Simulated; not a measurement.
**Be_Al-H in AlN (P6_3mc), charge 0**

Aim: the structure, spin and electronic states of Be_Al-H in AlN (P6_3mc) with charge 0. The model is a cell of 96 host atoms with 1 Be put on a site of the host and 1 H added.

Main program and level: unnamed code; plane-wave PAW DFT, PBE; relaxation and single points of a defect supercell.

**1. Set-up**

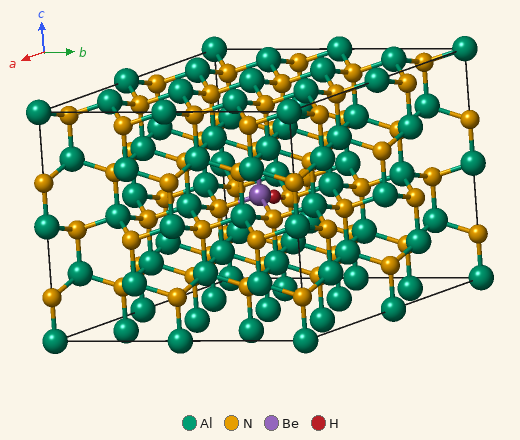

The cell as given, slightly off an axis (aluminium teal, nitrogen orange, beryllium purple, hydrogen red). Some periodic images of atoms are drawn too.

The cell holds 97 atoms: 47 Al, 48 N, 1 Be and 1 H. Cell: a = 10.844 Å, b = 10.844 Å, c = 10.036 Å, α = 90.0°, β = 90.0°, γ = 120.0°. It derives from AlN (space group P6_3mc). Nearest the centre at fractional (0.667, 0.667, 0.500): Be77 at 0.00 Å, H97 at 0.87 Å, N82 at 1.90 Å, N84 at 1.90 Å, N83 at 1.90 Å, N92 at 1.91 Å, Al73 at 3.09 Å, Al75 at 3.09 Å.

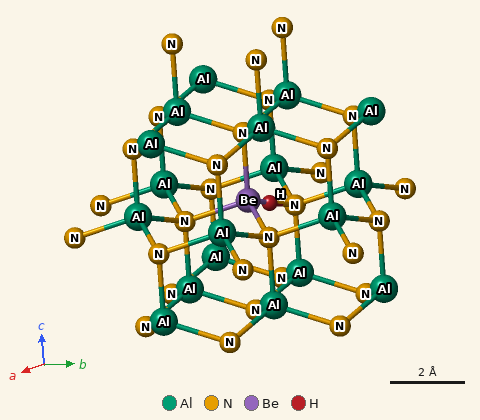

The atoms within 5 Å of the centre.

The host's dielectric constants go in as inputs: (4.48, 4.48, 4.70) for the electrons alone, (8.29, 8.29, 9.84) with the ions, computed on the host (DFPT, PBE).

The cell's shortest repeat is 10.0 Å.

**2. Relaxation, PBE**

Each atom starts 0.05 Å or so off its site in a random direction: a symmetric start keeps its symmetry, and would miss off-centre moves and Jahn–Teller distortions. Forces are taken at the zone centre alone.

q0.relax_smeared/input.yaml

```yaml
crystal:
  lattice:
    - [4.69544249, 2.71091498, 0.0]
    - [-4.69544249, 2.71091498, 0.0]
    - [0.0, 0.0, 5.01779134]
  atoms:
    - { symbol: Al, position: [0.0, 0.33333333, 0.50021897] }
    - { symbol: Al, position: [0.33333333, 0.0, 0.50021897] }
    - { symbol: Al, position: [0.66666667, 0.66666667, 0.50021897] }
    - { symbol: Al, position: [0.0, 0.66666667, 1.00021896] }
    - { symbol: Al, position: [0.33333333, 0.33333333, 1.00021896] }
    - { symbol: Al, position: [0.66666667, 0.0, 1.00021896] }
    - { symbol: "N", position: [0.0, 0.66666667, 0.38177103] }
    - { symbol: "N", position: [0.33333333, 0.33333333, 0.38177103] }
    - { symbol: "N", position: [0.66666667, 0.0, 0.38177103] }
    - { symbol: "N", position: [0.0, 0.33333333, 0.88177103] }
    - { symbol: "N", position: [0.33333333, 0.0, 0.88177103] }
    - { symbol: "N", position: [0.66666667, 0.66666667, 0.88177103] }
  supercell: [2, 2, 2]
  defects:
    - { substitution: { at: 76, symbol: Be } }
    - { interstitial: { symbol: H, position: [0.590757, 0.666667, 0.471628] } }
basis:
  ecutwfc: 420
  xc_grid: 2
hamiltonian:
  xc: pbe
kpoints:
  mp_grid: { grid: [1, 1, 1] }
scf:
  occupations: { method: fermi_dirac, width: 0.01 }
  max_iter: 80
output:
  forces: true
  charged_corrections:
    epsilon: [4.48, 4.48, 4.7]
    static_epsilon: [8.29, 8.29, 9.84]
    defect_position: [0.666667, 0.666667, 0.500109]
relax:
  f_tol: 0.01
  max_steps: 80
  random_displacement: { amplitude: 0.05, seed: 7826 }
checkpoint:
  write: "../q0.relax_smeared.run"
  compress: false
  write_wavefunctions: true
  write_every: 100000
```

Run with:

```
> dft run input.yaml --threads 4 --pin off --max-ram 9420MiB --backend cpu --events-out ev --progress --plain --runs-dir out
```

Numbers of over 12 decimals in the logs are rounded to 6 here.

What it wrote:

```text
[... repeated set-up lines and file paths are left out, and long positions are rounded to six places ...]
Engine: dft, aarch64-unknown-linux-gnu
Pseudopotentials: kind: paw
Pseudopotential: Al, paw, valence charge 3, recommended cutoff 420 eV (normal), Al.paw
Pseudopotential: N, paw, valence charge 5, recommended cutoff 420 eV (normal), N.paw
Pseudopotential: Be, paw, valence charge 2, recommended cutoff 420 eV (normal), Be.paw
Pseudopotential: H, paw, valence charge 1, recommended cutoff 420 eV (normal), H.paw
Functional definition: PBE
  parameter kappa = 0.804
  parameter beta = 0.066725
  exchange = pbe_x(kappa = kappa, mu = beta*pi^2/3)
  correlation = pbe_c(beta = beta)
Crystal: 97 atoms, lattice volume = 1021.939 Å³
Basis set: ecut = 420 eV, 20001 PW (Γ), exchange–correlation on 150×150×144 points (8 copies of the dense FFT grid, shifted against one another)
Bands: 289, of which v1, the nominal top of the filled ones, is band 192 counted from 1 (191 counted from 0)
Symmetry: 1 space group operations
k-points: 1
Non-local potential: Al, projectors of the file, l = 0: 2, l = 1: 2, l = 2: 1
Non-local potential: N, projectors of the file, l = 0: 2, l = 1: 2, l = 2: 1
Non-local potential: Be, projectors of the file, l = 0: 2, l = 1: 2, l = 2: 1
Non-local potential: H, projectors of the file, l = 0: 2, l = 1: 1
PAW form: soft (Blöchl's): semilocal exchange-correlation on the pseudo side does not see the compensation charge
PAW one-centre angular grid: Al, 110 points (default); XC on 64 Gauss nodes
PAW one-centre angular grid: N, 110 points (default); XC on 64 Gauss nodes
PAW one-centre angular grid: Be, 110 points (default); XC on 64 Gauss nodes
PAW one-centre angular grid: H, 110 points (default); XC on 64 Gauss nodes
Initial density: superposition of atomic densities (neutral atoms: chi_scale 0, normalization atom), corrected by the library's trained network
Initial wavefunctions: pseudopotential atomic-orbital guess
Functional: x = pbe(κ = 0.804, μ = 0.219515), c = pbe(β = 0.066725)
SCF iter   1: F=—  HF=-43925.020432 eV  |F-HF|=—  |Δ(HF+E_count)|=         —  Δρ=6.15e-3  dr2=6.73e-1  ethr=1.77e-3  ⟨swp⟩=7.0  Hψ=1331  notcnv=0  defer=43
preconditioner: auto → Resta (q_TF=auto, 2.318 Å⁻¹)  ε∞=4.1  [insulator: Δε(μ)=3.806 eV  Ē_g=12.976 eV  σ=0.010 eV  W_gap=1.00  n_scr=210 (ndim 8)  ℏωp=22.8 eV  f_vac=0.000  D(μ)=0.00/eV (n_scr^D=0)  ε∞_Penn≈4.1]
SCF iter   2: F=—  HF=-43924.845529 eV  |F-HF|=—  |Δ(HF+E_count)|=   1.75e-1  Δρ=2.93e-3  dr2=9.85e-2  ethr=1.75e-4  ⟨swp⟩=3.0  Hψ=535  notcnv=0  defer=88
SCF iter   3: F=—  HF=-43924.817657 eV  |F-HF|=—  |Δ(HF+E_count)|=   2.79e-2  Δρ=1.04e-3  dr2=1.45e-2  ethr=2.57e-5  ⟨swp⟩=3.0  Hψ=535  notcnv=0  defer=88
SCF iter   4: F=—  HF=-43924.813540 eV  |F-HF|=—  |Δ(HF+E_count)|=   4.12e-3  Δρ=3.18e-4  dr2=9.83e-4  ethr=3.78e-6  ⟨swp⟩=3.0  Hψ=403  notcnv=0  defer=88
SCF iter   5: F=—  HF=-43924.811368 eV  |F-HF|=—  |Δ(HF+E_count)|=   2.17e-3  Δρ=1.25e-4  dr2=1.48e-4  ethr=2.56e-7  ⟨swp⟩=2.0  Hψ=483  notcnv=0  defer=88
SCF iter   6: F=—  HF=-43924.811342 eV  |F-HF|=—  |Δ(HF+E_count)|=   2.59e-5  Δρ=3.57e-5  dr2=9.75e-6  ethr=3.85e-8  ⟨swp⟩=2.0  Hψ=393  notcnv=0  defer=88
SCF iter   7: F=-43924.811344 eV  HF=-43924.811344 eV  |F-HF|=2.88e-7  |Δ(HF+E_count)|=   1.83e-6  Δρ=1.03e-5  dr2=9.59e-7  ethr=6.51e-10  ⟨swp⟩=4.0  Hψ=867  notcnv=0
SCF 1 converged in 7 iterations: F = -43924.811344 eV  dr2 = 9.59e-7
  greatest PAW one-centre occupation: 0.794 electrons in one spin orbital (limit 2), on the N atom at site 81 (counted from 0), in its partial waves of l = 0
relax step   1: F+E_penalty+E_count = -43924.81134360 eV  Δ(F+E_penalty+E_count) = +0.000e0 eV  max|allowed force component| = 1.990e1 eV/Å  Δτ_max = 0.0000 Å  (7 SCF iters, dr2 threshold 2.50e-6 eV, accepted)
[... the SCF cycles and remarks between the steps are left out from here to the last step ...]
relax step   2: F+E_penalty+E_count = -43930.37712453 eV  Δ(F+E_penalty+E_count) = -5.566e0 eV  max|allowed force component| = 7.623e0 eV/Å  Δτ_max = 0.1715 Å  (6 SCF iters, dr2 threshold 1.00e-4 eV, accepted)
relax step   3: F+E_penalty+E_count = -43932.52585811 eV  Δ(F+E_penalty+E_count) = -2.149e0 eV  max|allowed force component| = 3.231e0 eV/Å  Δτ_max = 0.1647 Å  (5 SCF iters, dr2 threshold 1.00e-4 eV, accepted)
relax step   4: F+E_penalty+E_count = -43933.30199424 eV  Δ(F+E_penalty+E_count) = -7.761e-1 eV  max|allowed force component| = 5.815e-1 eV/Å  Δτ_max = 0.1913 Å  (5 SCF iters, dr2 threshold 1.00e-4 eV, accepted)
relax step   5: F+E_penalty+E_count = -43933.37960219 eV  Δ(F+E_penalty+E_count) = -7.761e-2 eV  max|allowed force component| = 4.719e-1 eV/Å  Δτ_max = 0.1028 Å  (5 SCF iters, dr2 threshold 2.11e-5 eV, accepted)
relax step   6: F+E_penalty+E_count = -43933.38491209 eV  Δ(F+E_penalty+E_count) = -5.310e-3 eV  max|allowed force component| = 2.657e-2 eV/Å  Δτ_max = 0.0259 Å  (4 SCF iters, dr2 threshold 1.39e-5 eV, accepted)
relax step   7: F+E_penalty+E_count = -43933.38533236 eV  Δ(F+E_penalty+E_count) = -4.203e-4 eV  max|allowed force component| = 1.285e-2 eV/Å  Δτ_max = 0.0199 Å  (6 SCF iters, accepted)
SCF iter   1: F=—  HF=-43933.388795 eV  |F-HF|=—  |Δ(HF+E_count)|=         —  Δρ=6.85e-5  dr2=3.42e-5  ethr=6.23e-8  ⟨swp⟩=4.0  Hψ=671  notcnv=0  defer=82
SCF iter   2: F=—  HF=-43933.385364 eV  |F-HF|=—  |Δ(HF+E_count)|=   3.43e-3  Δρ=3.53e-5  dr2=7.94e-6  ethr=8.92e-9  ⟨swp⟩=2.0  Hψ=525  notcnv=0  defer=82
SCF iter   3: F=—  HF=-43933.385363 eV  |F-HF|=—  |Δ(HF+E_count)|=   8.16e-7  Δρ=1.19e-5  dr2=1.20e-6  ethr=2.07e-9  ⟨swp⟩=2.0  Hψ=393  notcnv=0  defer=82
SCF iter   4: F=-43933.385363 eV  HF=-43933.385363 eV  |F-HF|=2.04e-9  |Δ(HF+E_count)|=   1.85e-7  Δρ=2.35e-6  dr2=4.69e-8  ethr=2.60e-11  ⟨swp⟩=3.0  Hψ=957  notcnv=0
SCF 8 converged in 4 iterations: F = -43933.385363 eV  dr2 = 4.69e-8
relax step   8: F+E_penalty+E_count = -43933.38536329 eV  Δ(F+E_penalty+E_count) = -3.094e-5 eV  max|allowed force component| = 2.543e-3 eV/Å  Δτ_max = 0.0029 Å  (4 SCF iters, accepted)
NSCF: frozen V_eff on 1 k-points
the band table was solved once a step of the walk had ended and its energy, with any forces and stress, was formed, with the checks that follow a solve (1349 applications of the Hamiltonian). They found nothing against the state; [...]
SCF converged after 4 iterations
Free energy (F): -43933.385363 eV
Harris-Foulkes:  -43933.385363 eV  (|F-HF|=2.04e-9)
Internal energy: -43933.385363 eV  (E = F + TS)
E sigma→0 (E₀):  -43933.385363 eV
Fermi energy:    8.903781 eV
--- Per-component energies (eV) ---
  E_band       = 640.764415
  E_kinetic    = 7625.843325
  E_local      = -10893.567758  (includes V_loc(G=0)·N_el)
  E_nonlocal   = 2647.913618
  E_hartree    = 3769.916751
  E_xc         = -4865.108158
  E_vxc        = -5170.053328  (∫ρ·V_xc dr)
  E_paw        = -28154.656448  (= ΣΔE_a)
  E_vpaw       = -1109.208385  (= ΣTr[D̂ρ^β])
  E_aug_tail   = 0.003344  (compensation charges beyond the density's cutoff)
  E_ewald      = -14063.730038
  E_smearing   = -0.000000  (= −TS)
  E_closure    = -0.000000  (closes the sum)
  Σ components = -43933.385363   (vs F -43933.385363, Δ=0.00e0)
--- Forces (eV/Å), atoms counted from 1 ---
  atom   1  Al    -0.00021446    -0.00009272     0.00004507
  atom   2  Al     0.00035609     0.00009839     0.00001301
  [... 70 atoms left out ...]
  atom  73  Al    -0.00140875    -0.00076325    -0.00098185
  atom  74  Al     0.00037558     0.00010764    -0.00150861
  atom  75  Al    -0.00006597     0.00064956    -0.00122736
  [... 1 atom left out ...]
  atom  77  Be    -0.00075436     0.00001525     0.00253424
  [... 4 atoms left out ...]
  atom  82  N      0.00199629     0.00098816     0.00091247
  atom  83  N      0.00077581     0.00011249    -0.00032990
  atom  84  N      0.00064891     0.00027153    -0.00119020
  atom  85  Al     0.00155960     0.00091886    -0.00084235
  [... 6 atoms left out ...]
  atom  92  N      0.00054224    -0.00055577     0.00106729
  [... 4 atoms left out ...]
  atom  97  H     -0.00055001    -0.00008802    -0.00011877
  max |Σ_I F_I| component: 8.78e-4 eV/Å
--- Band table (eV) ---
  k-point 0: bands = ["-8.3317", "-7.9331", "-7.3039", "-7.2810", [... 281 left out ...] "17.0879", "17.3250", "17.5188", "17.6266"]
--- Relaxed structure (8 steps of the walk, 8 accepted, 0 SCFs on fresh bases) ---
  F+E_penalty+E_count = -43933.38536329 eV   max|allowed force component| = 2.543e-3 eV/Å
  atoms:
    - { symbol: Al, position: [-0.000844, 0.165610, 0.250666] }
    - { symbol: Al, position: [0.166169, 0.000374, 0.249888] }
    [... 70 atoms left out ...]
    - { symbol: Al, position: [0.495944, 0.666909, 0.241212] }
    - { symbol: Al, position: [0.667706, 0.503917, 0.255258] }
    - { symbol: Al, position: [0.830701, 0.829902, 0.255262] }
    [... 1 atom left out ...]
    - { symbol: Be, position: [0.719613, 0.666922, 0.523215] }
    [... 4 atoms left out ...]
    - { symbol: N, position: [0.478240, 0.666902, 0.431225] }
    - { symbol: N, position: [0.672248, 0.508815, 0.446694] }
    - { symbol: N, position: [0.830361, 0.825022, 0.446700] }
    - { symbol: Al, position: [0.504865, 0.666911, 0.745491] }
    [... 6 atoms left out ...]
    - { symbol: N, position: [0.672226, 0.666917, 0.684984] }
    [... 4 atoms left out ...]
    - { symbol: H, position: [0.568396, 0.666834, 0.459455] }
```

It took 55 s on 4 threads of Arm Neoverse V1, shared host; peak memory 1.2 GiB.

The steps of the relaxation:

| step | energy less that of the first step (eV) | largest force component (eV/Å) |
| --- | --- | --- |
| 1 | 0.0000 | 19.8974 |
| 2 | -5.5658 | 7.6231 |
| 3 | -7.7145 | 3.2312 |
| 4 | -8.4906 | 0.5815 |
| 5 | -8.5683 | 0.4719 |
| 6 | -8.5736 | 0.0266 |
| 7 | -8.5740 | 0.0129 |
| 8 | -8.5740 | 0.0025 |

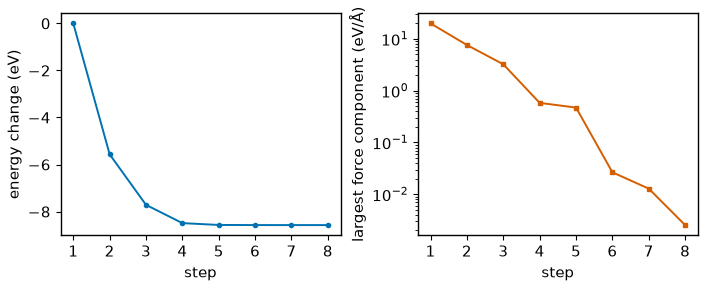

Energy and largest force along the relaxation.

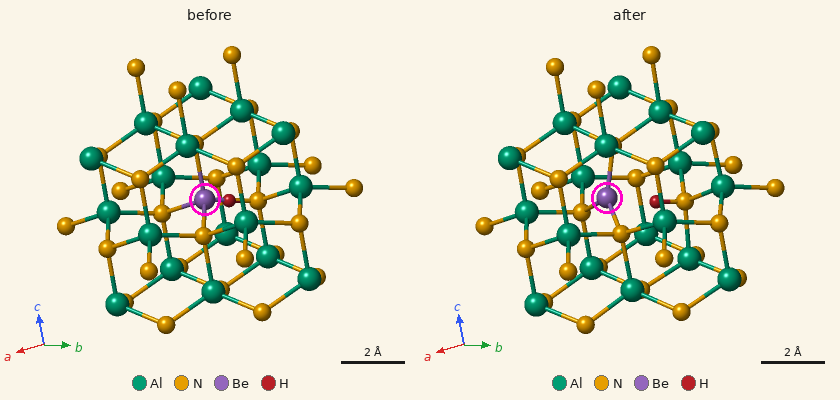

Before and after: the atoms that start within 5 Å of the centre. Be77, which moves most, is ringed if it is among them.

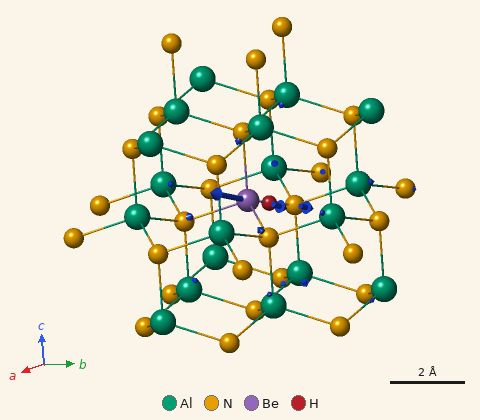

Displacements in the relaxation from the typed sites near the centre, exaggerated, the mean shift taken out; the longest in the cell stands for 0.62 Å.

The atoms that moved most (Å, from the sites as typed, ahead of the random displacement, the mean shift of all atoms taken out):

| atom | dx | dy | dz | length |
| --- | --- | --- | --- | --- |
| Be77 | 0.494 | 0.285 | 0.232 | 0.615 |
| H97 | -0.213 | -0.124 | -0.122 | 0.275 |
| N82 | -0.208 | -0.120 | -0.097 | 0.259 |
| Al73 | -0.042 | -0.024 | -0.090 | 0.102 |
| N83 | -0.032 | 0.075 | 0.058 | 0.100 |
| N84 | 0.049 | -0.064 | 0.058 | 0.100 |
| N92 | 0.049 | 0.028 | -0.059 | 0.082 |
| Al30 | -0.026 | -0.069 | 0.004 | 0.074 |

The largest force component ends at 0.0025 eV/Å, within the tolerance of 0.01 eV/Å. The energy fell by 8.57 eV, counted from the randomly displaced start.

Neighbours of the ideal centre at the end:

| atom | distance (Å) |
| --- | --- |
| Be77 | 0.618 |
| H97 | 1.142 |
| N83 | 1.823 |
| N84 | 1.827 |
| N92 | 1.856 |
| N82 | 2.158 |
| Al85 | 3.024 |
| Al74 | 3.029 |
| Al75 | 3.031 |
| Al52 | 3.072 |
| Al54 | 3.077 |

Neighbours of the added atoms: H97: N82 1.02, Be77 1.76, Al73 2.33 Å.

(Part 1 of 2 ends here.)

[Logs are printed without paths, hosts, clocks, repeated set-up lines and the standing remarks that a program may print on its own settings, such as how far it seeks lower states.]

[Hosts, paths, dates, database ids (printed as entryN), source tags and the programs' standing remarks are cut or masked in the printed files.]

[A defect's name tells the site on which it was built; relaxed atoms can leave that site.]

[For some hosts the program warned that the k-mesh of the response run may be too coarse for force constants and the static dielectric constant; such warnings are not shown here.]
